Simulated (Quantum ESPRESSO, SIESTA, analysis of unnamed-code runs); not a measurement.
# Ga_N in GaN (F-43m): levels and formation energies (SIESTA)

Question: at which Fermi levels does Ga_N in GaN (F-43m) change its charge? Model: a cell of 54 host atoms with 1 N taken out and 1 Ga put in.

Method: SIESTA numerical-orbital DFT, PBEsol, DZP basis, PseudoDojo 0.4.1 potentials converted to PSML; charged supercells in a uniform background, point-charge correction with alignment at far sites, in SIESTA 5.4.2.

## Step 1: The starting structure

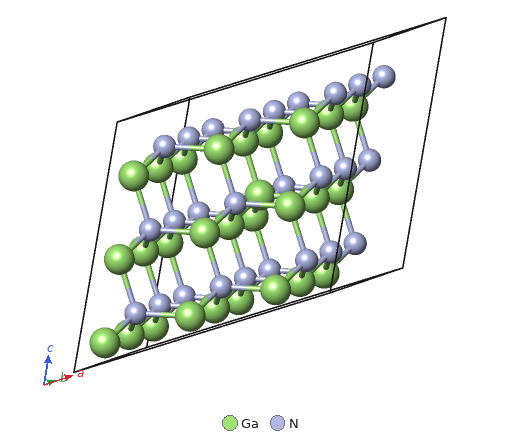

Start, viewed slightly off an axis; gallium green, nitrogen light blue.

The cell holds 54 atoms: 28 Ga and 26 N. Cell: a = 9.607 Å, b = 9.607 Å, c = 9.607 Å, α = 60.0°, β = 60.0°, γ = 60.0°. It derives from GaN (space group F-43m). Nearest the centre at fractional (0.417, 0.417, 0.417): Ga28 at 0.00 Å, Ga45 at 1.96 Å, Ga33 at 1.96 Å, Ga29 at 1.96 Å, Ga27 at 1.96 Å, N40 at 3.20 Å, N16 at 3.20 Å, N24 at 3.20 Å.

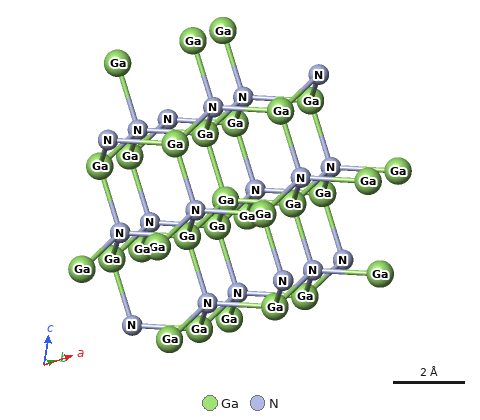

The atoms within 5 Å of the centre.

Coordinates:

```xyz
54
Lattice="0.0026 6.7935 6.7935 6.7935 0.0026 6.7935 6.7935 6.7935 0.0026" Properties=species:S:1:pos:R:3 pbc="T T T"
Ga   -0.0002   -0.0002   -0.0002
N     1.1321    1.1321    1.1321
Ga    2.2643    2.2643    0.0007
N     3.3966    3.3966    1.1330
Ga    4.5288    4.5288    0.0016
N     5.6611    5.6611    1.1338
Ga    2.2643    0.0007    2.2643
N     3.3966    1.1330    3.3966
Ga    4.5288    2.2652    2.2652
N     5.6611    3.3975    3.3975
Ga    6.7933    4.5297    2.2660
N     7.9256    5.6620    3.3983
Ga    4.5288    0.0016    4.5288
N     5.6611    1.1338    5.6611
Ga    6.7933    2.2660    4.5297
N     7.9256    3.3983    5.6620
Ga    9.0578    4.5305    4.5305
N    10.1901    5.6628    5.6628
Ga    0.0007    2.2643    2.2643
N     1.1330    3.3966    3.3966
Ga    2.2652    4.5288    2.2652
N     3.3975    5.6611    3.3975
Ga    4.5297    6.7933    2.2660
N     5.6620    7.9256    3.3983
Ga    2.2652    2.2652    4.5288
N     3.3975    3.3975    5.6611
Ga    4.5297    4.5297    4.5297
Ga    5.6620    5.6620    5.6620
Ga    6.7942    6.7942    4.5305
N     7.9264    7.9264    5.6628
Ga    4.5297    2.2660    6.7933
N     5.6620    3.3983    7.9256
Ga    6.7942    4.5305    6.7942
N     7.9264    5.6628    7.9264
Ga    9.0586    6.7950    6.7950
N    10.1909    7.9273    7.9273
Ga    0.0016    4.5288    4.5288
N     1.1338    5.6611    5.6611
Ga    2.2660    6.7933    4.5297
N     3.3983    7.9256    5.6620
Ga    4.5305    9.0578    4.5305
N     5.6628   10.1901    5.6628
Ga    2.2660    4.5297    6.7933
N     3.3983    5.6620    7.9256
Ga    4.5305    6.7942    6.7942
N     5.6628    7.9264    7.9264
Ga    6.7950    9.0586    6.7950
N     7.9273   10.1909    7.9273
Ga    4.5305    4.5305    9.0578
N     5.6628    5.6628   10.1901
Ga    6.7950    6.7950    9.0586
N     7.9273    7.9273   10.1909
Ga    9.0595    9.0595    9.0595
N    10.1918   10.1918   10.1918
```

The host's dielectric constants go in as inputs: 6.13 for the electrons alone, 10.76 with the ions, from a response run on this crystal (DFPT, PBEsol, Quantum ESPRESSO) at that run's own cell.

The cell's shortest repeat is 9.6 Å.

The primitive cell was relaxed at this level beforehand, to 23.21 Å³.

The defect-free supercell was relaxed beforehand, from displaced atoms: they ended at most 0.01 Å from the sites they started about, so the symmetric structure holds.

## Step 2: Band edges

Levels are counted from the valence top, which comes from the unit cell, dense mesh; the energy of the host comes from the defect-free supercell at the defects' own k-points, so that the host's part of the sampling error cancels.

host.fdf

```
SystemName                      GaN
SystemLabel                     host
NumberOfSpecies                 2
NumberOfAtoms                   2
%block ChemicalSpeciesLabel
  1   31 Ga
  2    7 N
%endblock ChemicalSpeciesLabel
LatticeConstant                 1.0 Ang
%block LatticeVectors
     0.000875000     2.264491000     2.264491000
     2.264491000     0.000875000     2.264491000
     2.264491000     2.264491000     0.000875000
%endblock LatticeVectors
AtomicCoordinatesFormat         Fractional
%block AtomicCoordinatesAndAtomicSpecies
    -0.000042385    -0.000042385    -0.000042385  1
     0.249919368     0.249919368     0.249919368  2
%endblock AtomicCoordinatesAndAtomicSpecies
%block kgrid.MonkhorstPack
   12   0   0  0.00
    0  12   0  0.00
    0   0  12  0.00
%endblock kgrid.MonkhorstPack
XC.Functional                   GGA
XC.Authors                      PBEsol
PAO.BasisSize                   DZP
PAO.EnergyShift                 0.005 Ry
Mesh.Cutoff                     300 Ry
OccupationFunction              FD
ElectronicTemperature           0.01 eV
MaxSCFIterations                150
SCF.MustConverge                true
SCF.Mixer.Method                Pulay
SCF.Mixer.Weight                0.2
SCF.Mixer.History               10
SCF.DM.Tolerance                1.0e-4
SCF.H.Tolerance                 1.0e-3 eV
WriteForces                     true
Charge.Mulliken                 end
```

Command:

```console
OMP_NUM_THREADS=1 siesta host.fdf > host.out
```

Output:

```text
Version         : 5.4.2

                           ***********************
                           *  WELCOME TO SIESTA  *
                           ***********************

[...]
reinit: Reading from file host.fdf

reinit: -----------------------------------------------------------------------
reinit: System Name: GaN
reinit: -----------------------------------------------------------------------
reinit: System Label: host
reinit: -----------------------------------------------------------------------

initatom: Reading input for the pseudopotentials and atomic orbitals ----------
Species number:   1 Atomic number:   31 Label: Ga
Species number:   2 Atomic number:    7 Label: N

[... pseudopotential checks and orbital generation ...]

prinput: Basis input

PAO.BasisType split

%block ChemicalSpeciesLabel
    1   31 Ga                      # Species index, atomic number, species label
    2    7 N                       # Species index, atomic number, species label
%endblock ChemicalSpeciesLabel

%block PAO.Basis                 # Define Basis set
# WARNING: This information might be incomplete!
[...]
(Free)E + p*V (eV/cell)    -2359.2450
Target enthalpy (eV/cell)    -2359.2365
[...]
siesta: Final energy (eV):
siesta:  Band Struct. =    -300.928224
siesta:       Kinetic =    1897.633525
siesta:       Hartree =     592.178091
siesta:         Exch. =    -607.176754
siesta:         Corr. =     -39.278050
siesta:   Exch.-corr. =    -646.454804
siesta:  Ion-electron =   -2924.813018
siesta:       Ion-ion =   -1277.780327
siesta:         Total =   -2359.236533
siesta:         Fermi =      -5.464931
[...]
siesta: Stress tensor (static) (eV/Ang**3):
siesta:     0.000363   -0.000197   -0.000197
siesta:    -0.000197    0.000363   -0.000197
siesta:    -0.000197   -0.000197    0.000363
[...]
siesta: Cell volume =         23.210794 Ang**3
[...]
siesta: Pressure (static):
siesta:                Solid            Molecule  Units
siesta:          -0.00000396         -0.00000242  Ry/Bohr**3
siesta:          -0.00036322         -0.00022202  eV/Ang**3
siesta:          -0.58193601         -0.35572156  kBar
[...]
mulliken: Qtot =       18.000

Mulliken Atomic Populations:
Atom #   charge [q] valence [e]  Species
     1     0.862956   12.137044  Ga
     2    -0.862956    5.862956  N
 Total     0.000000

Job completed
```

It took 47 s on 1 MPI rank of Arm Neoverse V1, shared host; peak memory 0.21 GiB.

The gap at this level is 1.65 eV.

Test of the sampling: at one point at (¼, ¼, ¼) the host's energy lies 74 meV an atom above its value on the primitive cell's dense mesh, too far, so all defect runs take a 2×2×2 mesh.

(Continued in part 2 of 3.)

[Logs are printed without paths, hosts, clocks, repeated set-up lines and the standing remarks that a program may print on its own settings, such as how far it seeks lower states.]

[Hosts, paths, dates, database ids (printed as entryN), source tags and the programs' standing remarks are cut or masked in the printed files.]

[For some hosts the program warned that the k-mesh of the response run may be too coarse for force constants and the static dielectric constant; such warnings are not shown here.]

[Charge tables in the logs are Mulliken or Hirshfeld populations, whose sizes and signs can differ; where basis functions stand at a vacancy, SIESTA counts their charge against the missing atom's valence.]

[In relaxation paths of CP2K, step 0 can be the structure after the first move, since the trajectory file begins there, and the last row can be the final structure solved once more.]

[This study's Quantum ESPRESSO runs used version 7.5.]
